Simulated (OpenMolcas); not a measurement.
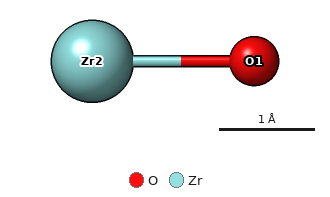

**Figure 1.** The structure (ball-and-stick view, seen at a tilt; atoms are numbered from 1 in the order of the input). Sticks mark near contacts. Bond lengths as drawn: O–Zr 1.71 Å.

**ZrO: energy and gradient calculation (part 1 of 3)**

- system: ZrO, SMILES [O][Zr]
- method: M06-2X/def2-TZVP, RKS (OpenMolcas 26.06)

## The input
```
&GATEWAY
  BasLib = $CurrDir
  Coord
  2
  angstrom
  O        0.000000       0.000000       0.000000
  Zr       0.000000       0.000000       1.711600
  Basis = def2-TZVP
  Group = NoSym

&SEWARD
  GridInput
  Grid=UltraFine
  End of Grid

&SCF
  KSDFT = M062X
  Thresholds = 1e-10 1e-07 1e-07 1e-05
  PrOrbitals = 1

&ALASKA
```

Run on 1 thread of Arm Neoverse V1, 24 GiB of memory available, shared host.

Run as:
```bash
export MOLCAS_MEM=1860
pymolcas run.input > run.log
```

## Log
```
--- Start Module: gateway ---

                                              &GATEWAY

                       available to each process: 1.9 GB of memory, 1 thread

 Basis Set     1 Label: O.DEF2-TZVP
 Basis set is read from library:.
 basistype.tbl is not found

 Basis Set     2 Label: ZR.DEF2-TZVP
 Basis set is read from library:.
 basistype.tbl is not found

++    Symmetry information:
      ---------------------

                    Character Table for C1

                             E
                    a        1  x, y, xy, Rz, z, xz, Ry, yz, Rx, I
--

++    Basis set information:
      ----------------------

      Basis set label: O.DEF2-TZVP.........

      Electronic valence basis set:
      ------------------
      Associated Effective Charge   8.000000 au
      Associated Actual Charge      8.000000 au
      Nuclear Model: Point charge

      Shell  nPrim  nBasis  Cartesian Spherical Contaminant
         s      11       5        X
         p       6       3        X
         d       2       2                 X
         f       1       1                 X

      Basis set label: ZR.DEF2-TZVP....ECP.....

      Electronic valence basis set:
      ------------------
      Associated Effective Charge  12.000000 au
      Associated Actual Charge     40.000000 au
      Nuclear Model: Point charge

      Shell  nPrim  nBasis  Cartesian Spherical Contaminant
         s       7       6        X
         p       7       4        X
         d       5       3                 X
         f       1       1                 X

      Pseudo Potential specification:
      =======================================

      Number of Core Electrons:  28

      Potential  nTerms
           H       2
         s-H       4
         p-H       4
         d-H       4

      Effective Core Potential specification:
      =======================================
--

++    Molecular structure info:
      -------------------------

                    ************************************************
                    **** Cartesian Coordinates / bohr, angstrom ****
                    ************************************************

     Center  Label                x              y              z                     x              y              z
        1      O1               0.000000       0.000000       0.000000              0.000000       0.000000       0.000000
        2      ZR2              0.000000       0.000000       3.234455              0.000000       0.000000       1.711600
--

            Nuclear Potential Energy             29.68042312 au

--- Stop Module: gateway /rc=_RC_ALL_IS_WELL_ ---

--- Start Module: seward ---

                                              &SEWARD

                       available to each process: 1.9 GB of memory, 1 thread

               SEWARD will generate:
                  Multipole Moment integrals up to order  2
                  Kinetic Energy integrals
                  Nuclear Attraction integrals (point charge)
                  One-Electron Hamiltonian integrals modified with ECP contributions
                  Velocity integrals
                  Pseudo Potential integrals
                  Orbital angular momentum around (  0.0000   0.0000   2.7459 )
                  Velocity quadrupole around (  0.0000   0.0000   2.7459 )
                  Two-Electron Repulsion integrals

                   Integrals are discarded if absolute value <: 1.00E-14
                   Integral cutoff threshold is set to       <: 1.00E-16

            Nuclear Potential Energy             29.68042312 au

      Basis set specifications :
      Symmetry species         a
      Basis functions           71

--- Stop Module: seward /rc=_RC_ALL_IS_WELL_ ---
--- Module seward spent 1 second ---

--- Start Module: scf ---

                                                &SCF

                       available to each process: 1.9 GB of memory, 1 thread

 ###############################################################################
 ###     Minimized-density-differences option turned off!                    ###
 ###############################################################################
++    Input section:
      --------------

      Header of the integral files:

      Cartesian coordinates in angstrom:
      -----------------------------------------------------
      No.  Label        X            Y            Z
      -----------------------------------------------------
       1   O1         0.00000000   0.00000000   0.00000000
       2   ZR2        0.00000000   0.00000000   1.71160000
      -----------------------------------------------------
      Nuclear repulsion energy =   29.68042312
--

++    Orbital specifications:
      -----------------------

      Symmetry species               1
                                     a
      Frozen orbitals                0
      Occupied orbitals             10
      Secondary orbitals            61
      Deleted orbitals               0
      Total number of orbitals      71
      Number of basis functions     71
--

      Molecular charge                           0.000

      Numerical integration parameters
      --------------------------------
      Radial quadrature type:                         MHL
      Size of radial grid:                            99
      Lebedev angular grid:                           41
      Angular grid pruned with the crowding factor:  1.00E+10
                                 and fading factor:  1.00E+01
      Screening threshold for integral computation:   1.00E-11
      Radial quadrature accuracy:                     1.00E-25
      Maximum batch size:                             128
      AO values are stored on disk
      The same grid will be used for all iterations.

      DFT functional specifications
      -----------------------------
      Using Libxc version: 6.2.2
      Please cite the following reference:
      S. Lehtola, C. Steigemann, M. J.T. Oliveira, and M. A.L. Marques.,  SoftwareX 7, 1–5 (2018) doi:10.1016/j.softx.2017.11.002

      * Minnesota M06-2X hybrid exchange functional
        - Y. Zhao and D. G. Truhlar.,  Theor. Chem. Acc. 120, 215 (2008) doi:10.1007/s00214-007-0310-x
      * Minnesota M06-2X correlation functional
        - Y. Zhao and D. G. Truhlar.,  Theor. Chem. Acc. 120, 215 (2008) doi:10.1007/s00214-007-0310-x

++    Optimization specifications:
      ----------------------------

      SCF Algorithm: Conventional
      D(i)-D(i-1) density differences are used
      Number of density matrices in core                 5
      Maximum number of NDDO SCF iterations            400
      Maximum number of HF SCF iterations              400
      Threshold for SCF energy change             1.00E-10
      Threshold for density matrix                1.00E-07
      Threshold for Fock matrix                   1.00E-07
      Threshold for linear dependence             1.00E-09
      Threshold at which DIIS is turned on        1.50E-01
      Maximum depth in the DIIS procedure                5
      Maximum depth in the BFGS Hessian update          30
      Threshold at which QNR/C2DIIS is turned on  7.50E-02
      Threshold for Norm(delta) (QNR/C2DIIS)      1.00E-05
      All orbitals punched on: SCFORB
--

      Input vectors read from INPORB
      Orbital file label: *Guess orbitals

++ Convergence information
                                   M062X      iterations: Energy and convergence statistics

Iter     Tot. M062X      One-elec.       Two-elec.     Energy      Max Dij or  Max Fij      DNorm      TNorm      AccCon     Time
         Energy          Energy          Energy        Change      Delta Norm                                                in Sec.
   1  -117.269375204  -248.085412080   101.135613756   0.00E+00    6.67E-01*   6.81E+00*    8.49E+00   9.06E+01   None         1.
   2  -118.407876586  -235.625201106    87.536901399  -1.14E+00*   4.13E-01*   4.16E-01*    5.07E+00   8.10E+01   EDIIS        1.
   3  -118.894788618  -254.232996104   105.657784366  -4.87E-01*   3.02E-01*   1.93E-01*    4.92E+00   9.31E+01   EDIIS        1.
   4  -122.010196606  -252.423702830   100.733083105  -3.12E+00*   3.22E-01*   6.69E-02*    2.42E+00   9.00E+01   EDIIS        1.
   5  -121.966313287  -246.420063367    94.773326960   4.39E-02*   1.80E-01*   4.19E-02*    1.09E+00   8.70E+01   EDIIS        1.
   6  -122.070639381  -249.717833877    97.966771376  -1.04E-01*   1.00E-01*   2.77E-02*    4.32E-01   8.88E+01   EDIIS        1.
   7  -122.041206795  -248.956717117    97.235087202   2.94E-02*   2.95E-02*   1.67E-02*    4.45E-01   8.82E+01   c2DIIS       1.
   8  -122.079998696  -249.840477352    98.080055537  -3.88E-02*   2.00E-02*   4.57E-03*    1.00E-01   8.88E+01   QNRc2DIIS    1.
   9  -122.079851328  -249.478238668    97.717964220   1.47E-04*   1.21E-02*   6.90E-03*    6.37E-02   8.86E+01   QNRc2DIIS    1.
  10  -122.080237739  -249.642742723    97.882081864  -3.86E-04*   4.91E-03*   1.79E-03*    3.11E-02   8.87E+01   QNRc2DIIS    1.
  11  -122.080286020  -249.679105550    97.918396409  -4.83E-05*   2.56E-03*   3.69E-04*    1.77E-02   8.87E+01   QNRc2DIIS    1.
  12  -122.080289817  -249.668174442    97.907461505  -3.80E-06*   1.68E-04*   3.95E-05*    8.24E-03   8.87E+01   QNRc2DIIS    1.
  13  -122.080289837  -249.667781609    97.907068652  -2.01E-08*   7.52E-05*   2.37E-05*    6.51E-04   8.87E+01   QNRc2DIIS    1.
  14  -122.080289849  -249.668190690    97.907477721  -1.14E-08*   1.35E-04*   1.09E-05*    2.29E-04   8.87E+01   QNRc2DIIS    1.
  15  -122.080289855  -249.668203338    97.907490364  -6.00E-09*   2.67E-04*   1.10E-05*    2.94E-04   8.87E+01   QNRc2DIIS    1.
  16  -122.080289855  -249.668294630    97.907581655  -4.62E-10*   2.45E-04*   2.88E-05*    6.05E-04   8.87E+01   QNRc2DIIS    1.
  17  -122.080289874  -249.668270737    97.907557743  -1.87E-08*   2.27E-03*   1.70E-05*    5.23E-04   8.87E+01   QNRc2DIIS    1.
  18  -122.080289756  -249.668301134    97.907588258   1.18E-07*   2.88E-02*   6.09E-05*    4.81E-03   8.87E+01   QNRc2DIIS    1.
  19  -122.080289284  -249.668373864    97.907661460   4.72E-07*   4.97E-03*   2.22E-05*    6.09E-02   8.87E+01   QNRc2DIIS    1.
  20  -122.080289266  -249.668166939    97.907454554   1.85E-08*   1.84E-04*   3.80E-06*    1.05E-02   8.87E+01   QNRc2DIIS    1.
  21  -122.080289266  -249.668197477    97.907485092  -6.13E-11    1.51E-05*   5.87E-07*    3.89E-04   8.87E+01   QNRc2DIIS    1.
  22  -122.080289266  -249.668197592    97.907485206  -4.32E-12    1.20E-06    1.72E-07*    3.27E-05   8.87E+01   QNRc2DIIS    1.
  23  -122.080289266  -249.668198488    97.907486103  -2.84E-14    1.13E-06    4.59E-08     2.86E-06   8.87E+01   QNRc2DIIS    1.

       Convergence after  23 Iterations
--

 *****************************************************************************************************************************
 *                                             SCF/KS-DFT Program, Final results                                             *
 *                                                       Final Results                                                       *
 *****************************************************************************************************************************

::    Total KS-DFT energy                            -122.0802892656
      One-electron energy                            -249.6681984881
      Two-electron energy                              97.9074861025
      Nuclear repulsion energy                         29.6804231200
      Kinetic energy (interpolated)                    90.7178036729
      Virial theorem                                    1.3457147806
      Total spin, S(S+1)                                0.0000000000
      Total spin, S                                     0.0000000000
      Max non-diagonal density matrix element           0.0000021716
      Max non-diagonal Fock matrix element              0.0000001726

      All orbitals with orbital energies smaller than  E(LUMO)+0.5 are printed

++    Molecular orbitals:
      -------------------

      Title: RKS-DFT orbitals

      Molecular orbitals for symmetry species 1: a

          Orbital            1         2         3         4         5         6         7         8         9        10
          Energy          -19.5440   -2.1506   -1.3251   -1.2515   -1.2515   -0.8879   -0.3371   -0.3371   -0.3315   -0.1344
          Occ. No.          2.0000    2.0000    2.0000    2.0000    2.0000    2.0000    2.0000    2.0000    2.0000    2.0000

        1 O1     1s         0.4360   -0.0047    0.0326    0.0000   -0.0000   -0.0989   -0.0000   -0.0000    0.0102   -0.0000
        2 O1     1s         0.6409   -0.0109    0.0775    0.0000   -0.0000   -0.2379   -0.0000   -0.0000    0.0250   -0.0000
        3 O1     1s         0.0273    0.0124   -0.1077   -0.0000    0.0000    0.3511    0.0000    0.0000   -0.0433    0.0000
        4 O1     1s        -0.0160    0.0208   -0.1415   -0.0000    0.0000    0.4627    0.0000    0.0000   -0.0449    0.0000
        5 O1     1s         0.0096    0.0113   -0.0438   -0.0000    0.0000    0.2478    0.0000   -0.0000   -0.1309    0.0000
        6 O1     2px       -0.0000    0.0000   -0.0000    0.0120   -0.0097    0.0000   -0.3198   -0.2588   -0.0000    0.0000
        7 O1     2px        0.0000   -0.0000   -0.0000    0.0111   -0.0090    0.0000   -0.2780   -0.2250   -0.0000    0.0000
        8 O1     2px       -0.0000    0.0000   -0.0000    0.0013   -0.0011   -0.0000   -0.1989   -0.1610   -0.0000    0.0000
        9 O1     2py        0.0000    0.0000    0.0000    0.0097    0.0120   -0.0000   -0.2588    0.3198   -0.0000    0.0000
       10 O1     2py        0.0000    0.0000   -0.0000    0.0090    0.0111   -0.0000   -0.2250    0.2780   -0.0000    0.0000
       11 O1     2py       -0.0000   -0.0000   -0.0000    0.0011    0.0013    0.0000   -0.1610    0.1989   -0.0000    0.0000
       12 O1     2pz        0.0008    0.0132   -0.0624   -0.0000    0.0000    0.0021   -0.0000   -0.0000    0.4235    0.0000
       13 O1     2pz       -0.0012    0.0139   -0.0520   -0.0000    0.0000    0.0145   -0.0000   -0.0000    0.3567    0.0000
       14 O1     2pz        0.0015    0.0058   -0.0088   -0.0000    0.0000    0.0064   -0.0000   -0.0000    0.2183    0.0000
       15 O1     3d2-       0.0000   -0.0000   -0.0000   -0.0000    0.0000   -0.0000    0.0000    0.0000   -0.0000    0.0020
       16 O1     3d2-      -0.0000    0.0000   -0.0000    0.0000    0.0000    0.0000   -0.0000   -0.0000    0.0000    0.0062
       17 O1     3d1-      -0.0000    0.0000   -0.0000    0.0007    0.0009   -0.0000   -0.0024    0.0030   -0.0000    0.0000
       18 O1     3d1-       0.0000   -0.0000    0.0000    0.0027    0.0033    0.0000   -0.0168    0.0208   -0.0000    0.0000
       19 O1     3d0        0.0001    0.0012   -0.0037   -0.0000   -0.0000   -0.0004   -0.0000   -0.0000    0.0044    0.0000
       20 O1     3d0       -0.0002    0.0050   -0.0121   -0.0000    0.0000    0.0065   -0.0000   -0.0000    0.0220    0.0000
       21 O1     3d1+      -0.0000    0.0000    0.0000    0.0009   -0.0007    0.0000   -0.0030   -0.0024    0.0000   -0.0000
       22 O1     3d1+      -0.0000   -0.0000   -0.0000    0.0033   -0.0027   -0.0000   -0.0208   -0.0168   -0.0000    0.0000
       23 O1     3d2+       0.0000   -0.0000   -0.0000   -0.0000   -0.0000   -0.0000    0.0000    0.0000   -0.0000    0.0004
       24 O1     3d2+      -0.0000    0.0000   -0.0000   -0.0000   -0.0000    0.0000   -0.0000   -0.0000    0.0000    0.0013
       25 O1     4f3-       0.0000   -0.0000    0.0000    0.0000    0.0000    0.0000    0.0000   -0.0000   -0.0000   -0.0000
       26 O1     4f2-       0.0000    0.0000   -0.0000   -0.0000   -0.0000    0.0000   -0.0000   -0.0000    0.0000    0.0016
       27 O1     4f1-       0.0000    0.0000   -0.0000    0.0008    0.0010    0.0000   -0.0027    0.0034   -0.0000   -0.0000
       28 O1     4f0       -0.0000    0.0012   -0.0031   -0.0000    0.0000    0.0015   -0.0000   -0.0000    0.0046    0.0000
       29 O1     4f1+       0.0000   -0.0000   -0.0000    0.0010   -0.0008   -0.0000   -0.0034   -0.0027   -0.0000    0.0000
       30 O1     4f2+       0.0000    0.0000   -0.0000   -0.0000   -0.0000    0.0000   -0.0000    0.0000    0.0000    0.0004
       31 O1     4f3+      -0.0000    0.0000    0.0000   -0.0000    0.0000    0.0000   -0.0000   -0.0000    0.0000   -0.0000
       32 ZR2    1s        -0.0001    0.1635    0.0063    0.0000   -0.0000   -0.0230    0.0000    0.0000   -0.0250    0.0000
       33 ZR2    1s         0.0002   -0.6116   -0.0243   -0.0000    0.0000    0.0893   -0.0000   -0.0000    0.0989   -0.0000
       34 ZR2    1s        -0.0007    0.8602    0.0299    0.0000   -0.0000   -0.1663    0.0000    0.0000   -0.2012    0.0000
       35 ZR2    1s         0.0007    0.3936    0.0312   -0.0000    0.0000   -0.0315    0.0000    0.0000   -0.0448    0.0000
       36 ZR2    1s        -0.0028    0.0073    0.0121    0.0000   -0.0000    0.0326   -0.0000    0.0000    0.1040   -0.0000
       37 ZR2    1s         0.0001   -0.0019   -0.0040   -0.0000    0.0000   -0.0027    0.0000    0.0000   -0.0469   -0.0000
       38 ZR2    2px        0.0000    0.0000   -0.0000    0.6481   -0.5243    0.0000    0.0803    0.0650    0.0000   -0.0000
       39 ZR2    2px       -0.0000   -0.0000   -0.0000    0.1559   -0.1261    0.0000    0.0143    0.0116    0.0000   -0.0000
       40 ZR2    2px       -0.0000    0.0000   -0.0000    0.0111   -0.0090    0.0000   -0.0269   -0.0217   -0.0000    0.0000
       41 ZR2    2px        0.0000   -0.0000    0.0000   -0.0012    0.0010   -0.0000   -0.0132   -0.0107   -0.0000   -0.0000
       42 ZR2    2py        0.0000    0.0000   -0.0000    0.5243    0.6481    0.0000    0.0650   -0.0803    0.0000   -0.0000
       43 ZR2    2py       -0.0000   -0.0000   -0.0000    0.1261    0.1559    0.0000    0.0116   -0.0143    0.0000   -0.0000
       44 ZR2    2py       -0.0000    0.0000    0.0000    0.0090    0.0111   -0.0000   -0.0217    0.0269   -0.0000    0.0000
       45 ZR2    2py       -0.0000    0.0000    0.0000   -0.0010   -0.0012    0.0000   -0.0107    0.0132   -0.0000   -0.0000
       46 ZR2    2pz        0.0002   -0.0053    0.7514    0.0000   -0.0000    0.3657   -0.0000   -0.0000    0.1590    0.0000
       47 ZR2    2pz       -0.0006    0.0161    0.1787    0.0000   -0.0000    0.0810   -0.0000   -0.0000    0.0422    0.0000
       48 ZR2    2pz        0.0026    0.0026    0.0078   -0.0000    0.0000    0.0033   -0.0000   -0.0000    0.0619   -0.0000
       49 ZR2    2pz       -0.0002   -0.0009   -0.0008    0.0000    0.0000   -0.0038   -0.0000   -0.0000    0.0348   -0.0000
       50 ZR2    3d2-       0.0000    0.0000    0.0000    0.0000   -0.0000   -0.0000   -0.0000   -0.0000   -0.0000    0.5089
       51 ZR2    3d2-       0.0000    0.0000    0.0000    0.0000    0.0000    0.0000   -0.0000    0.0000   -0.0000    0.4054
       52 ZR2    3d2-      -0.0000   -0.0000   -0.0000   -0.0000   -0.0000    0.0000    0.0000    0.0000   -0.0000    0.3012
       53 ZR2    3d1-       0.0000   -0.0000   -0.0000    0.0040    0.0050   -0.0000    0.1267   -0.1566    0.0000    0.0000
       54 ZR2    3d1-      -0.0000    0.0000   -0.0000    0.0056    0.0069   -0.0000    0.0849   -0.1049    0.0000    0.0000
       55 ZR2    3d1-       0.0000   -0.0000   -0.0000   -0.0012   -0.0015    0.0000    0.0279   -0.0345    0.0000    0.0000
       56 ZR2    3d0        0.0004    0.0060   -0.0149   -0.0000    0.0000    0.0909   -0.0000   -0.0000    0.2921    0.0000
       57 ZR2    3d0        0.0002   -0.0070    0.0031    0.0000   -0.0000    0.0408   -0.0000   -0.0000    0.1753    0.0000
```

Timing: the OpenMolcas run behind this (2 atoms in its input) took 20 s of wall time on one thread of Arm Neoverse V1. The machine was shared with other jobs.
